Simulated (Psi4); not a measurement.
# H2 (hydrogen): HF/def2-SVP (sweep point 1)

Aim: the vertical electron affinity of H2 (hydrogen) at HF/def2-SVP (sweep point 1), from 2 runs. 

Program for the calculation: Psi4 1.11.

**Experimental background.**

H₂ is two protons held by a single σ bond made of one electron pair, and its light nuclei make zero-point motion and isotopic mass matter in almost every measured energy. Coulomb explosion imaging of a supersonic jet gives an equilibrium distance of 1.34 a.u., from a Morse fit to the measured potential [9]. This is unusually short against the accepted value of about 1.4 a.u. and is a poor test of a calculated bond length.

The strength of the bond has been measured very precisely in D₂. Laser spectroscopy of a supersonic beam gives an adiabatic ionization energy of 124745.39374 ± 0.00003 cm⁻¹ between rovibrational ground levels, and a thermochemical cycle then gives D₀ = 36748.36228 ± 0.00003 cm⁻¹ for the centroid of the N = 0 level [5]. The static well depth of D₂ is greater than D₀ by the zero-point energy, roughly 0.19 eV. The static adiabatic ionization energy lies above the measured one by roughly 0.09 eV, because the ion is more weakly bound and has less zero-point energy.

Rotation of H₂ appears in the Raman spectrum of para-enriched gas at about 3 bar and room temperature, with lines at 355 (J = 0→2), 586 (1→3), 812 (2→4) and 1032 cm⁻¹ (3→5) [6]. High in the ground-state well, the v = 11 levels of H₂ with J = 1, 3, 4 and 5 lie at 32937.7554 ± 0.0016, 33186.4791 ± 0.0016, 33380.1025 ± 0.0033 and 33615.5371 ± 0.0018 cm⁻¹ above v = 0, J = 0; they were extracted from two-photon EF–X transitions using known EF level energies [7]. They test the anharmonic part of the potential, not a harmonic frequency.

Electronic excitation weakens the bond. In VUV absorption of D₂, the B state has its v = 0 and v = 1 levels (J = 0) at 90633.47 and 91575.79 cm⁻¹ above the ground level, each ± 0.03 cm⁻¹ [4], a much smaller vibrational spacing than in the ground state. The C ¹Πᵤ⁻ level with v = 0, J = 1 lies at 99424.672 ± 0.006 cm⁻¹, an earlier laser value quoted in [4]. The Q(1) line of the D–X (0,0) band of D₂ is at 113162.66 ± 0.06 cm⁻¹ [8].

Electron energy loss shows broader envelopes. Fits averaged over beam energies of 14–25 keV put the main excitation peak at 12.67 ± 0.02 eV in H₂ and 12.80 ± 0.04 eV in D₂, for gas at about 30 K [2]. A fit with three excitation peaks at 18.6 keV, on gas with 96 % D₂, gives 11.793 ± 0.020, 12.730 ± 0.005 and 14.875 ± 0.011 eV [3]. The two D₂ values near 12.8 eV are not the same quantity: the first is the only excitation peak in its fit, the second is one of three.

The closed shell interacts only weakly with rare gases. At room temperature, the second virial coefficient of the deuteron shielding of dilute D₂, after subtraction of an estimated bulk susceptibility term, is −0.55 ± 0.20 in He, 0.27 ± 0.09 in Ne and −3.78 ± 0.62 ppm mL/mol in Ar [1]. The Ne value is a small difference of two large terms and is opposite in sign to the calculated −0.38 ppm mL/mol, so its sign is not secure.

Sources

[1] "Weak intermolecular interactions in gas-phase NMR" (2011, arXiv:1107.5261)
[2] "Electron scattering on hydrogen and deuterium molecules at 14-25 keV by the "Troitsk nu-mass" experiment" (2016, arXiv:1603.04243)
[3] "Precision measurement of the electron energy-loss function in tritium and deuterium gas for the KATRIN experiment" (2021, arXiv:2105.06930)
[4] "VUV Fourier-transform absorption study of the Lyman and Werner bands in D2" (2012, arXiv:1204.3024)
[5] "Improved Ionization and Dissociation Energies of the Deuterium Molecule" (2022, arXiv:2202.00532)
[6] "Reconversion of Parahydrogen Gas in Surfactant-Coated Glass NMR Tubes" (2023, doi:10.3390/molecules28052329)
[7] "Precision measurements and test of molecular theory in highly excited vibrational states of H2 (v = 11)" (2016, doi:10.1007/s00340-016-6570-1)
[8] "VUV Spectroscopic Study of the D^1\Pi State of Molecular Deuterium" (2013, arXiv:1301.0415)
[9] "Determination of the He-He, Ne-Ne, Ar-Ar, and H$_{2}$ interaction potential by wave function imaging" (2018, arXiv:1802.02787)

This is context; the session makes no direct comparison.

### 1 The system as given

H2 has 2 atoms, charge 0, and is taken as a singlet. As SMILES, `[H][H]`. The shape is that of a PBE0-D4/def2-TZVP optimisation.

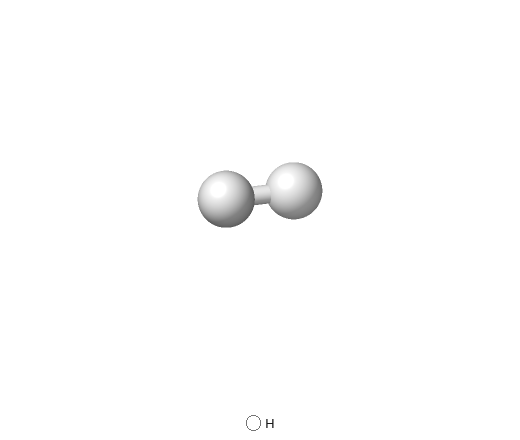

The structure, seen from a chosen angle (hydrogen white).

### 2 A single-point energy at HF/def2-SVP (sweep point 1)

calc.inp reads:

```
memory 1600 mb

molecule system {
  0 1
  H      0.60338955    -0.18746083     0.31274967
  H     -0.60338955     0.18746083    -0.31274967
  units au
  symmetry c1
}

set globals {
  puream   true
  scf_type pk
}

energy_value, wavefunction = energy("hf/def2-SVP", return_wfn=True)
```

Command:

```
$ psi4 -n 1 calc.inp calc.out
```

calc.out (excerpt; [...] marks lines left out):

```text
[...]
  Running in c1 symmetry.
[...]
  Nuclear repulsion =    0.709214244738328
[...]
  Multiplicity = 1
[...]
  Nalpha       = 1
  Nbeta        = 1
[...]
    Number of basis functions: 10
[...]
   @RHF iter   1:    -1.12630735378303   -2.75939e-01   4.82041e-03 ADIIS/DIIS
[...]
   @RHF iter   4:    -1.12892812654757   -8.79648e-08   6.60272e-07 DIIS
[...]
    Orbital Energies [Eh]
    ---------------------
    Doubly Occupied:
       1A     -0.590592
    Virtual:
       2A      0.196262     3A      0.480547     4A      0.957240
       5A      1.420404     6A      1.420404     7A      2.091421
       8A      2.217931     9A      2.217931    10A      3.759423
    Final Occupation by Irrep:
              A
    DOCC [     1 ]
    NA   [     1 ]
[...]
  @RHF Final Energy:    -1.12892812654757
   => Energetics <=
    Nuclear Repulsion Energy =              0.7092142447383283
    One-Electron Energy =                  -2.4951044060078713
    Two-Electron Energy =                   0.6569620347219741
    Total Energy =                         -1.1289281265475690
[...]
 Multipole Moments:
 ------------------------------------------------------------------------------------
     Multipole            Electronic (a.u.)      Nuclear  (a.u.)        Total (a.u.)
 ------------------------------------------------------------------------------------
 L = 1.  Multiply by 2.5417464519 to convert [e a0] to [Debye]
 Dipole X            :          0.0000000            0.0000000            0.0000000
 Dipole Y            :         -0.0000000            0.0000000           -0.0000000
 Dipole Z            :         -0.0000000            0.0000000           -0.0000000
 Magnitude           :                                                    0.0000000
[...]
```

Run time: 1.8 s. Hardware: 1 thread of Intel Xeon Platinum 8259CL at 2.50GHz (Skylake/Cascade Lake), shared host; peak memory 0.17 GiB.

### 3 The doublet anion, same level

job.inp reads:

```
memory 1600 MB

molecule molecule1 {
  -1 2
  H      0.60338955    -0.18746083     0.31274967
  H     -0.60338955     0.18746083    -0.31274967
  units bohr
  symmetry c1
}

set basis def2-SVP
set reference uhf
set puream true
set scf_type pk
set maxiter 150

e_tot, wfn = energy("hf", return_wfn=True)
```

Command:

```
$ psi4 -i job.inp -o job.out -n 1
```

job.out:

```text
[...]
  Running in c1 symmetry.
[...]
  Nuclear repulsion =    0.709214244738328
[...]
  Multiplicity = 2
[...]
  Nalpha       = 2
  Nbeta        = 1
[...]
    Number of basis functions: 10
[...]
   @UHF iter   1:    -0.93270212401392   -8.23334e-02   8.12774e-03 DIIS/ADIIS
[...]
   @UHF iter   7:    -0.93921898552372   -1.77730e-10   1.13976e-07 DIIS
[...]
   @S^2 Observed:                7.533403572E-01
[...]
    Orbital Energies [Eh]
    ---------------------
    Alpha Occupied:
       1A     -0.273700     2A      0.182775
    Alpha Virtual:
       3A      0.765854     4A      1.258211     5A      1.765553
       6A      1.765553     7A      2.424470     8A      2.552114
       9A      2.552114    10A      4.117479
    Beta Occupied:
       1A     -0.230855
[...]
  @UHF Final Energy:    -0.93921898552372
   => Energetics <=
    Nuclear Repulsion Energy =              0.7092142447383283
    One-Electron Energy =                  -2.9750867714543068
    Two-Electron Energy =                   1.3266535411922571
    Total Energy =                         -0.9392189855237212
  UHF NO Occupations:
  HONO-1 :    1  A 1.9983284
  HONO-0 :    2  A 1.0000000
[...]
 Multipole Moments:
 ------------------------------------------------------------------------------------
     Multipole            Electronic (a.u.)      Nuclear  (a.u.)        Total (a.u.)
 ------------------------------------------------------------------------------------
 L = 1.  Multiply by 2.5417464519 to convert [e a0] to [Debye]
 Dipole X            :         -0.0000000            0.0000000           -0.0000000
 Dipole Y            :         -0.0000000            0.0000000           -0.0000000
 Dipole Z            :          0.0000000            0.0000000            0.0000000
 Magnitude           :                                                    0.0000000
[...]
```

It took 1.8 s on 1 thread of Intel Xeon Platinum 8259CL at 2.50GHz (Skylake/Cascade Lake), shared host; peak memory 0.18 GiB.

### 4 Summary of results

Level: HF/def2-SVP (sweep point 1).

| quantity | value |
| --- | --- |
| singlet H2: total energy | -1.12893 Eh |
| singlet H2: dipole moment | 0.00 D |
| singlet H2: HOMO energy | -16.07 eV |
| singlet H2: LUMO energy | 5.34 eV |
| singlet H2: HOMO–LUMO gap | 21.41 eV |
| doublet anion: total energy | -0.93922 Eh |
| doublet anion: HOMO energy (highest over α and β) | 4.97 eV |
| doublet anion: LUMO energy (lowest over α and β) | 14.22 eV |
| doublet anion: ⟨S²⟩ | 0.753 |
| vertical electron affinity (to the doublet anion) | -5.162 eV |

What this shows: The anion lies 5.16 eV (498 kJ/mol) above the neutral: the electron isn't bound at this level, and such a value depends on the basis. Without diffuse functions anions come out too high. Hartree–Fock misses the correlation that binds many anions. The HOMO (doublet anion) lies at positive energy, 4.97 eV: the electron is unbound at this level or held by a compact basis; values depend on the basis.
